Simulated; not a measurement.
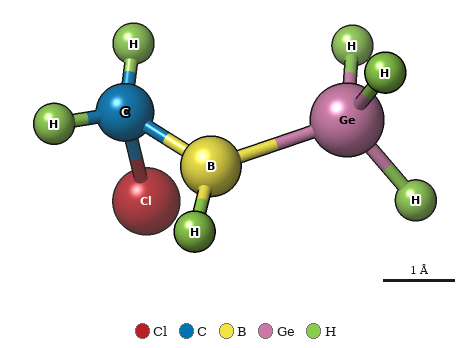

The structure as given in the input (ball-and-stick view, seen at a tilt). Sticks mark near contacts. Bond lengths as drawn: B–C 1.56 Å, B–Ge 2.06 Å, B–H 1.19 Å, C–Cl 1.83 Å, C–H 1.09 Å and Ge–H 1.54 Å.

# CH6BClGe: molecular dynamics (part 1 of 2)

The run: molecular dynamics of CH6BClGe, SMILES ClC[BH][GeH3]. Method and program: RKS revPBE-d4/def2-SVP.

The geometry comes from this level: PBE0-D4/def2-TZVP.

### Input file
```yaml
crystal:
  periodic: [false, false, false]
  atoms:
    - {symbol: Cl, position_ang: [-1.424235, 1.611151, 0.109988]}
    - {symbol: C, position_ang: [0.311382, 1.435221, 0.653958]}
    - {symbol: B, position_ang: [-0.182455, -0.040631, 0.731986]}
    - {symbol: Ge, position_ang: [0.089583, -1.338188, -0.843531]}
    - {symbol: H, position_ang: [0.940163, 1.775977, -0.163660]}
    - {symbol: H, position_ang: [0.433111, 2.026516, 1.557145]}
    - {symbol: H, position_ang: [-0.640430, -0.415328, 1.769239]}
    - {symbol: H, position_ang: [-1.159880, -2.183376, -1.150307]}
    - {symbol: H, position_ang: [0.484027, -0.596557, -2.138583]}
    - {symbol: H, position_ang: [1.231835, -2.325985, -0.523333]}
basis:
  gaussian: {orbitals: def2-SVP}
hamiltonian: {xc: {name: revPBE}, dispersion: d4}
md: {timestep: 2 fs, n_steps: 30, ensemble: nve, temperature: 300, initial_velocities: maxwell_boltzmann, seed: 497}
```

Launch command:
```bash
dft run in.yaml --threads 4 --pin off --events-out ev --progress --plain --max-ram 10444MiB
```

### Log
```
Functional definition: revPBE
  name "revPBE"
  cite "Zhang & Yang, Phys. Rev. Lett. 80, 890 (1998) doi:10.1103/PhysRevLett.80.890"
  cite "Perdew, Burke & Ernzerhof, Phys. Rev. Lett. 77, 3865 (1996) doi:10.1103/PhysRevLett.77.3865"
  parameter kappa = 1.245
  parameter beta = 0.06672455060314922
  exchange = pbe_x(kappa = kappa, mu = beta*pi^2/3)
  correlation = pbe_c(beta = beta)
1206 factors; their error is unknown
mean field evaluation 1: about -70823.8248 eV, gradient 5.5e1 eV
mean field evaluation 2: about -70811.1207 eV, gradient 8.4e1 eV
mean field evaluation 4: about -70831.6422 eV, gradient 3.8e0 eV
mean field evaluation 8: about -70831.6710 eV, gradient 3.8e-2 eV
mean field evaluation 16: about -70831.6090 eV, gradient 5.1e-5 eV
mean field -70831.60903003 eV, -2603.0136204645 hartree, gradient 5.1e-5 eV, S^2 0.000000; 0 other end points of the search recorded, 0 dependent functions left out
the calculation of the forces begins
reference -70831.60907757 eV, -2603.0136222117 hartree; 33, 33 occupied and 75, 75 virtual orbitals, 1206 factors
md step     0: t =     0.00 fs  T =   300.0 K  F+E_penalty+E_count = -70832.25052045 eV  E_kin = 0.310224 eV  conserved = -70831.94029645 eV  (25 SCF iters)
these checks for a lower state are left out or cut short: starts, cluster_reference, orbital_swaps, neighbouring_geometries, increment
1206 factors; their error is unknown
mean field -70831.55894353 eV, -2603.0117798197 hartree, gradient 2.3e-5 eV, S^2 0.000000; 0 other end points of the search recorded, 0 dependent functions left out
the calculation of the forces begins
reference -70831.55899101 eV, -2603.0117815644 hartree; 33, 33 occupied and 75, 75 virtual orbitals, 1206 factors
md step     1: t =     2.00 fs  T =   257.8 K  F+E_penalty+E_count = -70832.20054000 eV  E_kin = 0.266637 eV  conserved = -70831.93390318 eV  (27 SCF iters, 7 dispersion substeps)
[... from here on the SCF iterations and repeated set-up lines of each step are left out, up to the last step ...]
md step     2: t =     4.00 fs  T =   202.2 K  F+E_penalty+E_count = -70832.14096067 eV  E_kin = 0.209057 eV  conserved = -70831.93190334 eV  (27 SCF iters, 7 dispersion substeps)
md step     3: t =     6.00 fs  T =   164.4 K  F+E_penalty+E_count = -70832.10650072 eV  E_kin = 0.170011 eV  conserved = -70831.93648969 eV  (29 SCF iters, 7 dispersion substeps)
md step     4: t =     8.00 fs  T =   111.2 K  F+E_penalty+E_count = -70832.04578228 eV  E_kin = 0.114987 eV  conserved = -70831.93079528 eV  (27 SCF iters, 7 dispersion substeps)
md step     5: t =    10.00 fs  T =    85.6 K  F+E_penalty+E_count = -70832.02162705 eV  E_kin = 0.088489 eV  conserved = -70831.93313806 eV  (28 SCF iters, 7 dispersion substeps)
md step     6: t =    12.00 fs  T =    91.4 K  F+E_penalty+E_count = -70832.02586701 eV  E_kin = 0.094510 eV  conserved = -70831.93135712 eV  (30 SCF iters, 7 dispersion substeps)
md step     7: t =    14.00 fs  T =   132.2 K  F+E_penalty+E_count = -70832.06841499 eV  E_kin = 0.136713 eV  conserved = -70831.93170229 eV  (30 SCF iters, 7 dispersion substeps)
md step     8: t =    16.00 fs  T =   192.9 K  F+E_penalty+E_count = -70832.13848702 eV  E_kin = 0.199504 eV  conserved = -70831.93898294 eV  (29 SCF iters, 7 dispersion substeps)
md step     9: t =    18.00 fs  T =   206.3 K  F+E_penalty+E_count = -70832.14705865 eV  E_kin = 0.213289 eV  conserved = -70831.93376951 eV  (29 SCF iters, 7 dispersion substeps)
md step    10: t =    20.00 fs  T =   214.8 K  F+E_penalty+E_count = -70832.15444377 eV  E_kin = 0.222135 eV  conserved = -70831.93230852 eV  (29 SCF iters, 7 dispersion substeps)
md step    11: t =    22.00 fs  T =   243.1 K  F+E_penalty+E_count = -70832.18906917 eV  E_kin = 0.251345 eV  conserved = -70831.93772416 eV  (28 SCF iters, 7 dispersion substeps)
md step    12: t =    24.00 fs  T =   226.4 K  F+E_penalty+E_count = -70832.17116146 eV  E_kin = 0.234117 eV  conserved = -70831.93704460 eV  (30 SCF iters, 7 dispersion substeps)
md step    13: t =    26.00 fs  T =   175.0 K  F+E_penalty+E_count = -70832.11182579 eV  E_kin = 0.180952 eV  conserved = -70831.93087401 eV  (29 SCF iters, 7 dispersion substeps)
md step    14: t =    28.00 fs  T =   151.0 K  F+E_penalty+E_count = -70832.08905633 eV  E_kin = 0.156171 eV  conserved = -70831.93288524 eV  (28 SCF iters, 7 dispersion substeps)
md step    15: t =    30.00 fs  T =   142.7 K  F+E_penalty+E_count = -70832.08324968 eV  E_kin = 0.147521 eV  conserved = -70831.93572877 eV  (28 SCF iters, 7 dispersion substeps)
md step    16: t =    32.00 fs  T =   122.1 K  F+E_penalty+E_count = -70832.05976745 eV  E_kin = 0.126224 eV  conserved = -70831.93354339 eV  (29 SCF iters, 7 dispersion substeps)
md step    17: t =    34.00 fs  T =   102.8 K  F+E_penalty+E_count = -70832.03825589 eV  E_kin = 0.106272 eV  conserved = -70831.93198414 eV  (28 SCF iters, 7 dispersion substeps)
md step    18: t =    36.00 fs  T =   113.0 K  F+E_penalty+E_count = -70832.04819105 eV  E_kin = 0.116848 eV  conserved = -70831.93134287 eV  (30 SCF iters, 7 dispersion substeps)
md step    19: t =    38.00 fs  T =   155.8 K  F+E_penalty+E_count = -70832.09526091 eV  E_kin = 0.161105 eV  conserved = -70831.93415583 eV  (29 SCF iters, 7 dispersion substeps)
md step    20: t =    40.00 fs  T =   191.3 K  F+E_penalty+E_count = -70832.13492872 eV  E_kin = 0.197824 eV  conserved = -70831.93710472 eV  (29 SCF iters, 7 dispersion substeps)
md step    21: t =    42.00 fs  T =   197.7 K  F+E_penalty+E_count = -70832.13684658 eV  E_kin = 0.204470 eV  conserved = -70831.93237668 eV  (27 SCF iters, 7 dispersion substeps)
md step    22: t =    44.00 fs  T =   204.2 K  F+E_penalty+E_count = -70832.14563507 eV  E_kin = 0.211114 eV  conserved = -70831.93452076 eV  (28 SCF iters, 7 dispersion substeps)
md step    23: t =    46.00 fs  T =   211.3 K  F+E_penalty+E_count = -70832.15282332 eV  E_kin = 0.218466 eV  conserved = -70831.93435746 eV  (28 SCF iters, 7 dispersion substeps)
md step    24: t =    48.00 fs  T =   203.0 K  F+E_penalty+E_count = -70832.14844776 eV  E_kin = 0.209967 eV  conserved = -70831.93848087 eV  (28 SCF iters, 7 dispersion substeps)
md step    25: t =    50.00 fs  T =   146.3 K  F+E_penalty+E_count = -70832.08472730 eV  E_kin = 0.151334 eV  conserved = -70831.93339295 eV  (27 SCF iters, 7 dispersion substeps)
md step    26: t =    52.00 fs  T =   110.7 K  F+E_penalty+E_count = -70832.04128749 eV  E_kin = 0.114517 eV  conserved = -70831.92677000 eV  (27 SCF iters, 7 dispersion substeps)
md step    27: t =    54.00 fs  T =   135.3 K  F+E_penalty+E_count = -70832.07973710 eV  E_kin = 0.139931 eV  conserved = -70831.93980585 eV  (29 SCF iters, 7 dispersion substeps)
md step    28: t =    56.00 fs  T =   121.4 K  F+E_penalty+E_count = -70832.05658592 eV  E_kin = 0.125489 eV  conserved = -70831.93109715 eV  (29 SCF iters, 7 dispersion substeps)
md step    29: t =    58.00 fs  T =   128.1 K  F+E_penalty+E_count = -70832.06277081 eV  E_kin = 0.132461 eV  conserved = -70831.93030998 eV  (28 SCF iters, 7 dispersion substeps)
these checks for a lower state are left out or cut short: starts, cluster_reference, orbital_swaps, neighbouring_geometries, increment
1206 factors; their error is unknown
mean field -70831.47223485 eV, -2603.0085933346 hartree, gradient 2.2e-5 eV, S^2 0.000000; 0 other end points of the search recorded, 0 dependent functions left out
the calculation of the forces begins
reference -70831.47228221 eV, -2603.0085950749 hartree; 33, 33 occupied and 75, 75 virtual orbitals, 1206 factors
1206 factors; their error is unknown
mean field evaluation 256: about -70831.5342 eV, gradient 2.2e-1 eV
mean field -70831.47223485 eV, -2603.0085933346 hartree, gradient 2.2e-5 eV, S^2 0.000000; 1 other end points of the search recorded, 0 dependent functions left out
the calculation of the forces begins
reference -70831.47228221 eV, -2603.0085950749 hartree; 33, 33 occupied and 75, 75 virtual orbitals, 1206 factors
md step    30: t =    60.00 fs  T =   170.7 K  F+E_penalty+E_count = -70832.11377119 eV  E_kin = 0.176479 eV  conserved = -70831.93729190 eV  (27 SCF iters, 7 dispersion substeps)
```

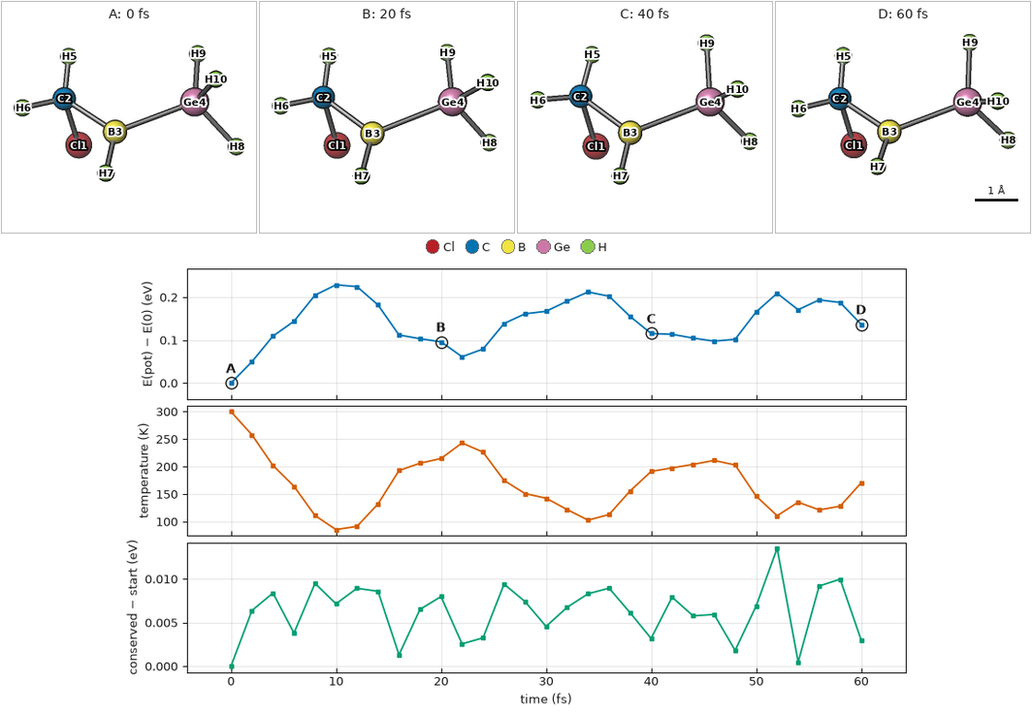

Frames of the molecular dynamics (ball-and-stick, seen at a tilt) above the curves, on which the letters mark them. The trajectory kept here has 31 frames over 60 fs. The temperature starts at 300 K, ranges from 86 to 300 K and averages 154 K over the second half. The potential energy ends 0.137 eV above its first value. The conserved quantity stays within 0.014 eV. After an unweighted best fit of the last frame on the first, the root-mean-square displacement is 0.27 Å, and H7 has moved furthest (0.46 Å).

```
Total energy: -70832.11381854 eV, -2603.0321711003 hartree
Atom 0 at    -1.428628     1.579323     0.101196 Å, force    -0.912024     0.060736    -0.140246 eV/Å
Atom 1 at     0.298116     1.421106     0.604499 Å, force     0.518209    -0.044033     0.126690 eV/Å
Atom 2 at    -0.137787    -0.071786     0.759567 Å, force     0.407064    -0.002412     0.382802 eV/Å
Atom 3 at     0.085476    -1.314161    -0.834663 Å, force    -0.773911    -0.394733    -1.019966 eV/Å
Atom 4 at     0.944229     1.779497    -0.202988 Å, force     0.160376     0.057013    -0.303354 eV/Å
Atom 5 at     0.406555     2.002606     1.515548 Å, force     0.201289     0.423336     0.496361 eV/Å
Atom 6 at    -0.321037    -0.468412     1.903247 Å, force    -0.395493     0.033729    -0.258076 eV/Å
Atom 7 at    -1.277909    -1.875982    -1.486187 Å, force     0.549602     0.363275     0.323680 eV/Å
Atom 8 at     0.885650    -0.667021    -2.040963 Å, force    -0.142804    -0.146687     0.347696 eV/Å
Atom 9 at     0.780763    -2.598990    -0.374394 Å, force     0.387692    -0.350224     0.044413 eV/Å
Dipole moment:     0.121297     0.453875     0.168693 e Å
```

### Trajectory as extended XYZ (Å, eV, eV/Å), 31 frames, from step=0 to step=30
```
10
Properties=species:S:1:pos:R:3:forces:R:3 step=0 time_fs=0.0 energy=-70832.25052 temperature=300.0
Cl   -1.4242    1.6112    0.1100   -0.6027   0.1459  -0.2046
C     0.3114    1.4352    0.6540    0.1827  -0.1571   0.0561
B    -0.1825   -0.0406    0.7320    0.0756  -0.2182  -0.2244
Ge    0.0896   -1.3382   -0.8435   -0.0164   0.0921   0.1058
H     0.9402    1.7760   -0.1637    0.3908   0.2001  -0.4545
H     0.4331    2.0265    1.5571    0.1011   0.3420   0.5273
H    -0.6404   -0.4153    1.7692   -0.1818  -0.1826   0.4449
H    -1.1599   -2.1834   -1.1503   -0.2101  -0.1537  -0.0654
H     0.4840   -0.5966   -2.1386    0.0679   0.1127  -0.2227
H     1.2318   -2.3260   -0.5233    0.1928  -0.1812   0.0375
10
Properties=species:S:1:pos:R:3:forces:R:3 step=1 time_fs=2.0 energy=-70832.20054 temperature=257.8
Cl   -1.4208    1.6097    0.1107   -0.7976   0.1869  -0.2389
C     0.3014    1.4362    0.6390    0.6049   0.3194   1.4205
B    -0.1981   -0.0451    0.7347    0.4491  -0.0259  -0.1960
Ge    0.0906   -1.3376   -0.8428    0.5484   0.0295   0.4217
H     0.9555    1.7895   -0.1548    0.2898   0.1732  -0.4784
H     0.4478    2.0108    1.6023   -0.1316  -0.2879  -0.7078
H    -0.5838   -0.3919    1.8116   -0.2919  -0.2275   0.3535
H    -1.1581   -2.1221   -1.1504   -0.6887  -0.5207  -0.2103
H     0.4831   -0.5908   -2.1200    0.1363   0.2468  -0.3911
H     1.2372   -2.3716   -0.5649   -0.1187   0.1062   0.0267
10
Properties=species:S:1:pos:R:3:forces:R:3 step=2 time_fs=4.0 energy=-70832.14096 temperature=202.2
Cl   -1.4182    1.6085    0.1111   -0.9615   0.2130  -0.2520
C     0.2934    1.4382    0.6286    1.3612   0.4776   1.2691
B    -0.2122   -0.0497    0.7367    0.6265   0.0331   0.3328
Ge    0.0919   -1.3370   -0.8418    0.6252  -0.1730   0.3279
H     0.9820    1.8097   -0.1643   -0.2980  -0.1360   0.0983
H     0.4575    1.9840    1.6203   -0.2412  -0.3233  -1.0416
H    -0.5384   -0.3772    1.8675   -0.2338  -0.1137  -0.2429
H    -1.1826   -2.0808   -1.1586   -0.6420  -0.5291  -0.2303
H     0.4875   -0.5755   -2.1164    0.1183   0.2199  -0.2996
H     1.2380   -2.4132   -0.6054   -0.3546   0.3314   0.0383
10
Properties=species:S:1:pos:R:3:forces:R:3 step=3 time_fs=6.0 energy=-70832.10650 temperature=164.4
Cl   -1.4166    1.6076    0.1112   -1.0536   0.2115  -0.2368
C     0.2898    1.4417    0.6223    1.5856  -0.0585   0.2984
B    -0.2240   -0.0542    0.7398    0.8058   0.1416   0.7390
Ge    0.0935   -1.3364   -0.8407    0.1244  -0.3667  -0.1026
H     0.9970    1.8247   -0.1700   -0.6097  -0.3235   0.3615
H     0.4579    1.9449    1.5984   -0.1591   0.2091  -0.2620
H    -0.5020   -0.3668    1.9140   -0.2220  -0.0287  -0.7380
H    -1.2318   -2.0597   -1.1756   -0.0897  -0.2404  -0.1203
H     0.4963   -0.5519   -2.1243    0.0289   0.0628  -0.0190
H     1.2253   -2.4421   -0.6444   -0.4107   0.3927   0.0799
10
Properties=species:S:1:pos:R:3:forces:R:3 step=4 time_fs=8.0 energy=-70832.04578 temperature=111.2
Cl   -1.4163    1.6068    0.1111   -1.0653   0.1816  -0.2056
C     0.2912    1.4451    0.6170    1.0518  -1.0103  -0.5254
B    -0.2330   -0.0582    0.7456    1.0279   0.3320   0.6672
Ge    0.0952   -1.3361   -0.8396   -0.5636  -0.3392  -0.5501
H     0.9887    1.8272   -0.1618   -0.3341  -0.2075   0.0111
H     0.4522    1.9138    1.5665    0.0296   0.8819   0.9617
H    -0.4740   -0.3576    1.9324   -0.3022  -0.0481  -0.7685
H    -1.2843   -2.0478   -1.1972    0.4878   0.0529   0.0131
H     0.5063   -0.5258   -2.1329   -0.0640  -0.1062   0.2558
H     1.1968   -2.4559   -0.6804   -0.2680   0.2630   0.1406
10
Properties=species:S:1:pos:R:3:forces:R:3 step=5 time_fs=10.0 energy=-70832.02163 temperature=85.6
Cl   -1.4170    1.6063    0.1107   -1.0365   0.1340  -0.1897
C     0.2960    1.4452    0.6099    0.3583  -1.2470   0.5523
B    -0.2383   -0.0609    0.7538    1.2546   0.5386   0.1045
Ge    0.0966   -1.3360   -0.8389   -1.1511  -0.0739  -0.7942
H     0.9676    1.8219   -0.1532    0.2855   0.1064  -0.6552
H     0.4477    1.9164    1.5714    0.0205   0.7186   0.5947
H    -0.4576   -0.3501    1.9212   -0.4390  -0.1639  -0.3005
H    -1.3182   -2.0339   -1.2183    0.7913   0.2030   0.0970
H     0.5138   -0.5038   -2.1317   -0.1071  -0.1964   0.3874
H     1.1580   -2.4597   -0.7110    0.0235  -0.0195   0.2038
10
Properties=species:S:1:pos:R:3:forces:R:3 step=6 time_fs=12.0 energy=-70832.02587 temperature=91.4
Cl   -1.4189    1.6059    0.1102   -0.9863   0.0803  -0.1855
C     0.3020    1.4413    0.6047    0.2934  -0.6102   1.8113
B    -0.2391   -0.0618    0.7624    1.4150   0.6656  -0.6282
Ge    0.0974   -1.3358   -0.8385   -1.4569   0.2487  -0.7671
H     0.9574    1.8206   -0.1697    0.3573   0.1215  -0.6160
H     0.4440    1.9466    1.5990   -0.0571   0.0758  -0.6721
H    -0.4580   -0.3490    1.8986   -0.5650  -0.2999   0.3646
H    -1.3218   -2.0122   -1.2357    0.7634   0.1972   0.1108
H     0.5172   -0.4893   -2.1157   -0.0782  -0.1740   0.3326
H     1.1202   -2.4642   -0.7338    0.3144  -0.3050   0.2497
10
Properties=species:S:1:pos:R:3:forces:R:3 step=7 time_fs=14.0 energy=-70832.06842 temperature=132.2
Cl   -1.4219    1.6056    0.1094   -0.8978   0.0238  -0.1753
C     0.3090    1.4354    0.6053    0.7130   0.1452   1.4004
B    -0.2348   -0.0603    0.7687    1.3715   0.5550  -0.8044
Ge    0.0974   -1.3356   -0.8386   -1.2809   0.3854  -0.4812
H     0.9609    1.8239   -0.2098   -0.1797  -0.2413   0.2106
H     0.4380    1.9796    1.6010   -0.0090  -0.2189  -1.0878
H    -0.4800   -0.3593    1.8900   -0.5495  -0.2841   0.5178
H    -1.2962   -1.9830   -1.2488    0.4068   0.0459   0.0440
H     0.5176   -0.4815   -2.0869    0.0226  -0.0473   0.1126
H     1.0944   -2.4803   -0.7470    0.4030  -0.3636   0.2632
10
Properties=species:S:1:pos:R:3:forces:R:3 step=8 time_fs=16.0 energy=-70832.13849 temperature=192.9
Cl   -1.4258    1.6053    0.1085   -0.7527  -0.0356  -0.1586
C     0.3182    1.4301    0.6103    0.7290   0.2788   0.2201
B    -0.2257   -0.0568    0.7722    1.0496   0.1864  -0.2192
Ge    0.0967   -1.3352   -0.8389   -0.6142   0.2829  -0.0357
H     0.9575    1.8180   -0.2418   -0.4281  -0.4568   0.7011
H     0.4317    2.0043    1.5613    0.1332   0.0141  -0.4343
H    -0.5231   -0.3805    1.9011   -0.3156  -0.0561  -0.0405
H    -1.2550   -1.9520   -1.2602   -0.2060  -0.2138  -0.0995
H     0.5189   -0.4755   -2.0538    0.1632   0.1227  -0.1763
H     1.0840   -2.5105   -0.7502    0.2414  -0.1226   0.2428
```

The run behind this (10 atoms in its input) needed 18 s of wall time on 4 threads of Intel Xeon 6975P-C. The host was shared, and the program was a development build.
